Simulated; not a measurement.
# How the lattice of LuBi takes up heat

LuBi in the cubic space group Fm3̄m, with a = 6.134 Å. The phonons behind the curve were computed with PBEsol by linear response on a 4 × 4 × 4 mesh of wavevectors (a plane-wave cutoff of 420 eV and 12 × 12 × 12 k-points), at the computed lattice constants.

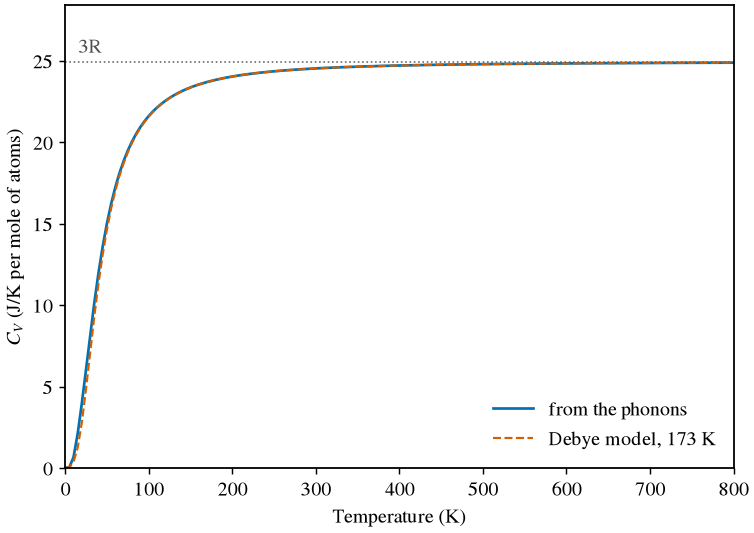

At 300 K the heat capacity is 24.5 J/K per mole of atoms, 98 % of the classical 3R = 24.9. Half of 3R is reached at 41 K and 90 % at 117 K. The highest phonon frequency is 129 cm⁻¹, which corresponds to 186 K: far below that temperature the stiffest modes are hardly excited. The dashed line is a Debye model with 173 K, taken from the second moment of the spectrum. It departs most near 25 K, where it is 1.2 J/K lower than the sum over the computed modes. All of this is harmonic, at constant volume.

The run says nothing on whether this crystal structure is the stable one.

Run time: 9.5 min on 4 threads of Arm Neoverse V1, shared host (DFPT phonons, PBEsol, LuBi, 2 atoms, k-mesh 12×12×12, cutoff 420 eV, q-mesh 4×4×4).
